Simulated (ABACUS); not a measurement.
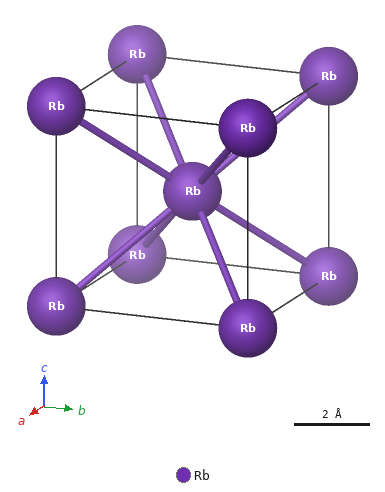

The structure (ball-and-stick view of the cell 2 times as large as that of the calculation, set on its symmetry axes, seen slightly off an axis). Near neighbours in the crystal (not all of them lie inside the picture): Rb has 8 Rb at 4.85 Å.

## Band-structure run of Rb

System: Rb (1 atom in the cell).
Method: Kohn-Sham DFT of a periodic cell, PBE, SPMS ONCV 1.0 PBE, no spin polarisation (ABACUS 3.10.1).

The structure derives from an entry of the Crystallography Open Database. It belongs to a series of runs on one base structure; here: bands on the converged density.

**The input**
```
INPUT_PARAMETERS
suffix              Rb
calculation         nscf
basis_type          pw
pseudo_dir          ./
symmetry            -1
dft_functional      pbe
ecutwfc             60.0
pseudo_rcut         10
nspin               1
nbands              15
ks_solver           dav
smearing_method     fd
smearing_sigma      0.00367493
scf_thr             1e-08
scf_nmax            100
mixing_type         broyden
mixing_beta         0.7
init_chg            file
pw_diag_thr         1e-07
out_band            1
kpar                4
```

**File STRU**
```
ATOMIC_SPECIES
Rb 85.4678 37_Rb_9_2.8_3.3_pbe_n_v1.0.upf

LATTICE_CONSTANT
1.8897261246

LATTICE_VECTORS
4.8540723900 0.0000000000 0.0000000000
-1.6180241296 4.5764633379 0.0000000000
-1.6180241296 -2.2882316682 3.9633335106

ATOMIC_POSITIONS
Direct

Rb
0.0
1
0.0000000000 0.0000000000 0.0000000000 1 1 1
```

**File KPT**
```
K_POINTS
8
Line
0.00000000 0.00000000 0.00000000 10 // G
0.50000000 -0.50000000 0.50000000 10 // H
0.00000000 0.00000000 0.50000000 10 // N
0.00000000 0.00000000 0.00000000 10 // G
0.25000000 0.25000000 0.25000000 10 // P
0.50000000 -0.50000000 0.50000000 1 // H
0.25000000 0.25000000 0.25000000 10 // P
0.00000000 0.00000000 0.50000000 1 // N
```

Launched with:
```bash
OMP_NUM_THREADS=1 mpirun -np 4 abacus > log
```

**What the program printed**
```
ABACUS v3.10.1

               Atomic-orbital Based Ab-initio Computation at UStc

 ------------------------------------------------------------------------------------

 READING GENERAL INFORMATION
                           global_out_dir = OUT.Rb/
                           global_in_card = INPUT
                               pseudo_dir = ./
                              orbital_dir =
                                    DSIZE = 4
                                    GSIZE = 1

 READING UNITCELL INFORMATION
                                    ntype = 1
                  lattice constant (Bohr) = 1.88973
              lattice constant (Angstrom) = 1

 READING ATOM TYPE 1
                               atom label = Rb
                      L=0, number of zeta = 1
                      L=1, number of zeta = 1
                      L=2, number of zeta = 1
             number of atom for this type = 1

                        TOTAL ATOM NUMBER = 1
DIRECT COORDINATES
    atom                   x                   y                   z     mag                  vx                  vy                  vz
taud_Rb1            0.0000000000        0.0000000000        0.0000000000  0.0000        0.0000000000        0.0000000000        0.0000000000

                          Volume (Bohr^3) = 594.146
                             Volume (A^3) = 88.0433

 Lattice vectors: (Cartesian coordinate: in unit of a_0)
             +4.85407                  +0                  +0
             -1.61802            +4.57646                  +0
             -1.61802            -2.28823            +3.96333
 Reciprocal vectors: (Cartesian coordinate: in unit of 2 pi/a_0)
            +0.206013          +0.0728364           +0.126156
                   -0           +0.218509           +0.126156
                   +0                  -0           +0.252313
 The esolver type has been set to : ksdft_pw

                PAO radial cut off (Bohr) = 10

 Read in pseudopotential file is 37_Rb_9_2.8_3.3_pbe_n_v1.0.upf
                     pseudopotential type = NC
          exchange-correlation functional = PBE
                 nonlocal core correction = 1
                        valence electrons = 9
                                     lmax = 2
                           number of zeta = 3
                     number of projectors = 6
                           L of projector = 0
                           L of projector = 0
                           L of projector = 1
                           L of projector = 1
                           L of projector = 2
                           L of projector = 2
     initial pseudo atomic orbital number = 5

 SETUP THE ELECTRONS NUMBER
            electron number of element Rb = 9
      total electron number of element Rb = 9
            AUTOSET number of electrons:  = 9
                           occupied bands = 5
                                   NBANDS = 15
                                   NLOCAL = 9

%%%%%%%%%%%%%%%%%%%%%%%%%%%%%%%%%%%%%%%%%%%%%%%%%%%%%%%%%%%%%%%%%%%%%%%%%%%%%%%%%%%%%%%%%%%%%%%%%%%%%%%%%%
 Warning: the number of valence electrons in pseudopotential > 1 for Rb: [Kr] 5s1
 Pseudopotentials with additional electrons can yield (more) accurate outcomes, but may be less efficient.
 If you're confident that your chosen pseudopotential is appropriate, you can safely ignore this warning.
%%%%%%%%%%%%%%%%%%%%%%%%%%%%%%%%%%%%%%%%%%%%%%%%%%%%%%%%%%%%%%%%%%%%%%%%%%%%%%%%%%%%%%%%%%%%%%%%%%%%%%%%%%

 SETUP THE PLANE WAVE BASIS
 energy cutoff for charge/potential (unit:Ry) = 240
            fft grid for charge/potential = [ 45, 45, 45 ]
                        fft grid division = [ 1, 1, 1 ]
        big fft grid for charge/potential = [ 45, 45, 45 ]
                                     nbxx = 91125
                                     nrxx = 91125

 SETUP PLANE WAVES FOR CHARGE/POTENTIAL
                    number of plane waves = 37359
                         number of sticks = 1511

 PARALLEL PW FOR CHARGE/POTENTIAL
     PROC   COLUMNS(POT)             PW
        1           1511          37359
 --------------- sum -------------------
        1           1511          37359
                            number of |g| = 338
                                  max |g| = 21.7087
                                  min |g| = 0

----------- Double Check Mixing Parameters Begin ------------
mixing_type: broyden
mixing_beta: 0.7
mixing_gg0: 1
mixing_gg0_min: 0.1
mixing_ndim: 8
----------- Double Check Mixing Parameters End ------------

 SETUP K-POINTS
                                    nspin = 1
                                   nkstot = 62
K-POINTS DIRECT COORDINATES
 KPOINTS    DIRECT_X    DIRECT_Y    DIRECT_Z  WEIGHT
       1  0.00000000  0.00000000  0.00000000  1.0000
       2  0.05000000 -0.05000000  0.05000000  1.0000
       3  0.10000000 -0.10000000  0.10000000  1.0000
       4  0.15000000 -0.15000000  0.15000000  1.0000
       5  0.20000000 -0.20000000  0.20000000  1.0000
       6  0.25000000 -0.25000000  0.25000000  1.0000
       7  0.30000000 -0.30000000  0.30000000  1.0000
       8  0.35000000 -0.35000000  0.35000000  1.0000
       9  0.40000000 -0.40000000  0.40000000  1.0000
      10  0.45000000 -0.45000000  0.45000000  1.0000
      11  0.50000000 -0.50000000  0.50000000  1.0000
      12  0.45000000 -0.45000000  0.50000000  1.0000
      13  0.40000000 -0.40000000  0.50000000  1.0000
      14  0.35000000 -0.35000000  0.50000000  1.0000
      15  0.30000000 -0.30000000  0.50000000  1.0000
      16  0.25000000 -0.25000000  0.50000000  1.0000
      17  0.20000000 -0.20000000  0.50000000  1.0000
      18  0.15000000 -0.15000000  0.50000000  1.0000
      19  0.10000000 -0.10000000  0.50000000  1.0000
      20  0.05000000 -0.05000000  0.50000000  1.0000
      21  0.00000000  0.00000000  0.50000000  1.0000
      22  0.00000000  0.00000000  0.45000000  1.0000
      23  0.00000000  0.00000000  0.40000000  1.0000
      24  0.00000000  0.00000000  0.35000000  1.0000
      25  0.00000000  0.00000000  0.30000000  1.0000
      26  0.00000000  0.00000000  0.25000000  1.0000
      27  0.00000000  0.00000000  0.20000000  1.0000
      28  0.00000000  0.00000000  0.15000000  1.0000
      29  0.00000000  0.00000000  0.10000000  1.0000
      30  0.00000000  0.00000000  0.05000000  1.0000
[... 32 further k points ...]

           k-point number in this process = 16
       minimum distributed K point number = 15

[... K-POINTS CARTESIAN COORDINATES: 16 rows ...]

[... K-POINTS DIRECT COORDINATES: 16 rows ...]

 SETUP PLANE WAVES FOR WAVE FUNCTIONS
     energy cutoff for wavefunc (unit:Ry) = 60
              fft grid for wave functions = [ 45, 45, 45 ]
                    number of plane waves = 5775
                         number of sticks = 437

 PARALLEL PW FOR WAVE FUNCTIONS
     PROC   COLUMNS(POT)             PW
        1            437           5775
 --------------- sum -------------------
        1            437           5775

 SETUP NONLOCAL PSEUDOPOTENTIALS IN PLANE WAVE BASIS
 Rb non-local projectors:
 projector 1 L=0
 projector 2 L=0
 projector 3 L=1
 projector 4 L=1
 projector 5 L=2
 projector 6 L=2
      TOTAL NUMBER OF NONLOCAL PROJECTORS = 18

 Init Non-Local PseudoPotential table :
 Init Non-Local-Pseudopotential done.

                                     npwx = 4729

 Make real space PAO into reciprocal space.
       max mesh points in Pseudopotential = 1001
     dq(describe PAO in reciprocal space) = 0.01
                                    max q = 934

 number of pseudo atomic orbitals for Rb is 3
WARNING: norm of atomic wavefunction # 3 of atomic type Rb is 0.98754, renormalized

 -------------------------------------------
 NONSELF-CONSISTENT
 -------------------------------------------
                                 init_chg = file
 try to read charge from file
 Read in the charge density: OUT.Rb//Rb-CHARGE-DENSITY.restart

 PW ALGORITHM --------------- ION=   1  ELEC=   1--------------------------------
 k(1/62) Iter steps (avg)=12 threshold=1e-07
 k(2/62) Iter steps (avg)=14 threshold=1e-07
 k(3/62) Iter steps (avg)=13 threshold=1e-07
 k(4/62) Iter steps (avg)=16 threshold=1e-07
 k(5/62) Iter steps (avg)=17 threshold=1e-07
 k(6/62) Iter steps (avg)=17 threshold=1e-07
 k(7/62) Iter steps (avg)=16 threshold=1e-07
 k(8/62) Iter steps (avg)=16 threshold=1e-07
 k(9/62) Iter steps (avg)=15 threshold=1e-07
 k(10/62) Iter steps (avg)=18 threshold=1e-07
 k(11/62) Iter steps (avg)=20 threshold=1e-07
 k(12/62) Iter steps (avg)=18 threshold=1e-07
 k(13/62) Iter steps (avg)=17 threshold=1e-07
 k(14/62) Iter steps (avg)=14 threshold=1e-07
 k(15/62) Iter steps (avg)=14 threshold=1e-07
 k(16/62) Iter steps (avg)=13 threshold=1e-07
[... levels at 16 k points of this process ...]

 Density error is 0.00000000000
                          Error Threshold = 1.00000000000e-07
----------------------------------------------------------
     Energy           Rydberg                 eV
----------------------------------------------------------
 E_KohnSham     -54.9927694343       -748.2150131065
 E_KS(sigma->0) -54.9925140182       -748.2115379922
 E_Harris       -54.9927694343       -748.2150131065
 E_band         -8.6670396222        -117.9211236543
 E_one_elec     -27.3286635798       -371.8255434110
 E_Hartree      14.6251530266        198.9854152835
 E_xc           -14.4582838343       -196.7150434473
 E_Ewald        -27.8304642146       -378.6528913030
 E_entropy(-TS) -0.0005108322        -0.0069502287
 E_descf        0.0000000000         0.0000000000
 E_exx          0.0000000000         0.0000000000
 E_Fermi        0.1816348154         2.4712684453
----------------------------------------------------------

 charge density convergence is achieved
 final etot is -748.21501311 eV
 EFERMI = 2.4712684453 eV

 STATE ENERGY(eV) AND OCCUPATIONS    NSPIN == 1
 1/16 kpoint (Cartesian) = 0.0000 0.0000 0.0000 (4729 pws)
       1       -26.8260      0.0322581
       2       -10.8643      0.0322581
       3       -10.8643      0.0322581
       4       -10.8643      0.0322581
       5      0.0468788      0.0322581
       6        5.77303    6.75907e-31
       7        5.77303    6.75907e-31
       8        5.77303    6.75907e-31
       9        6.72937    3.33626e-39
      10        6.72937    3.33626e-39
      11        8.84738    1.33797e-57
      12        8.84738    1.33797e-57
      13        8.84738    1.33795e-57
      14        11.6310    8.87227e-82
      15        11.6310    8.87223e-82

 2/16 kpoint (Cartesian) = 0.010301 -0.0072836 0.012616 (4681 pws)
       1       -26.8257      0.0322581
       2       -10.8679      0.0322581
       3       -10.8661      0.0322581
       4       -10.8661      0.0322581
       5       0.107916      0.0322581
       6        5.70324    2.72962e-30
       7        5.70324    2.72962e-30
       8        5.81084    3.17319e-31
       9        6.47731    5.15934e-37
      10        6.78791    1.03450e-39
      11        9.01910    4.31445e-59
      12        9.01910    4.31444e-59
      13        9.13092    4.60906e-60
      14        10.8843    2.71669e-75
      15        11.5590    3.74276e-81

 3/16 kpoint (Cartesian) = 0.020601 -0.014567 0.025231 (4697 pws)
       1       -26.8250      0.0322581
       2       -10.8778      0.0322581
       3       -10.8712      0.0322581
       4       -10.8712      0.0322581
       5       0.288419      0.0322581
       6        5.53961    7.20018e-29
       7        5.53961    7.20018e-29
       8        5.92345    3.33681e-32
       9        5.95365    1.82412e-32
      10        6.95721    3.50123e-41
      11        9.48520    3.85860e-63
      12        9.48520    3.85860e-63
      13        9.73087    2.83479e-65
      14        9.74966    1.94666e-65
      15        11.3431    2.80965e-79

 4/16 kpoint (Cartesian) = 0.030902 -0.021851 0.037847 (4677 pws)
       1       -26.8240      0.0322581
       2       -10.8918      0.0322581
       3       -10.8793      0.0322581
       4       -10.8793      0.0322581
       5       0.580740      0.0322581
       6        5.36140    2.54253e-27
       7        5.36140    2.54252e-27
       8        5.38766    1.50389e-27
       9        6.10829    8.27700e-34
      10        7.20176    2.63082e-43
      11        8.68391    3.51815e-56
      12        10.1539    6.00320e-69
      13        10.1539    6.00320e-69
      14        10.3698    7.99666e-71
      15        10.9947    2.98369e-76

 5/16 kpoint (Cartesian) = 0.041203 -0.029135 0.050463 (4641 pws)
       1       -26.8227      0.0322581
       2       -10.9068      0.0322581
       3       -10.8897      0.0322581
       4       -10.8897      0.0322581
       5       0.972426      0.0322581
       6        4.85809    5.98408e-23
       7        5.22161    4.16378e-26
       8        5.22161    4.16377e-26
       9        6.36041    5.34553e-36
      10        7.23326    1.40131e-43
      11        8.02707    1.78468e-50
      12        10.5095    4.89090e-72
      13        10.5095    4.89090e-72
      14        10.9222    1.27382e-75
      15        10.9876    3.43967e-76

 6/16 kpoint (Cartesian) = 0.051503 -0.036418 0.063078 (4661 pws)
       1       -26.8213      0.0322581
       2       -10.9202      0.0322581
       3       -10.9014      0.0322581
       4       -10.9014      0.0322581
       5        1.44556      0.0322581
       6        4.39285    6.57581e-19
       7        5.14451    1.94620e-25
       8        5.14451    1.94620e-25
       9        6.58120    6.45935e-38
      10        6.67134    1.06473e-38
      11        8.23003    3.08059e-52
      12        9.99874    1.33604e-67
      13        9.99874    1.33604e-67
      14        11.3565    2.15168e-79
      15        11.8655    8.15617e-84

[... levels at 10 further k points ...]

 --------------------------------------------
 !FINAL_ETOT_IS -748.2150131065159 eV
 --------------------------------------------

 Output bands in file: OUT.Rb/BANDS_1.dat
```

**Standard output**
```
ABACUS v3.10.1

               Atomic-orbital Based Ab-initio Computation at UStc

%%%%%%%%%%%%%%%%%%%%%%%%%%%%%%%%%%%%%%%%%%%%%%%%%%%%%%%%%%%%%%%%%%%%%%%%%%%%%%%%%%%%%%%%%%%%%%%%%%%%%%%%%
 Warning: the number of valence electrons in pseudopotential > 1 for Rb: [Kr] 5s1
 Pseudopotentials with additional electrons can yield (more) accurate outcomes, but may be less efficient.
 If you're confident that your chosen pseudopotential is appropriate, you can safely ignore this warning.
%%%%%%%%%%%%%%%%%%%%%%%%%%%%%%%%%%%%%%%%%%%%%%%%%%%%%%%%%%%%%%%%%%%%%%%%%%%%%%%%%%%%%%%%%%%%%%%%%%%%%%%%%

 UNIFORM GRID DIM        : 45 * 45 * 45
 UNIFORM GRID DIM(BIG)   : 45 * 45 * 45
 ---------------------------------------------------------
 ---------------------------------------------------------
 SPIN    KPOINTS         PROCESSORS  THREADS
 1       62              4           4
 ---------------------------------------------------------
 Use plane wave basis
 ---------------------------------------------------------
 ELEMENT NATOM       XC
 Rb      1
 ---------------------------------------------------------
 Initial plane wave basis and FFT box
 ---------------------------------------------------------
 -------------------------------------------
 NONSELF-CONSISTENT :
 -------------------------------------------
 START CHARGE      : file
 ITER       ETOT/eV          EDIFF/eV         DRHO     TIME/s
 DA1     -7.48215013e+02   0.00000000e+00   0.0000e+00   7.48
```

**Results in brief**

- outcome: converged
- space group (tolerance 0.01 Å): Im-3m (229)
- electrons treated: 9
- Fermi energy of the self-consistent step: 2.077 eV
- hardware: 4 threads of Intel Xeon @ 2.50GHz (Skylake/Cascade Lake), 16 GiB of memory available, shared host
- wall time: 8 s (CPU time 32 s)
- peak memory: 0.4 GiB
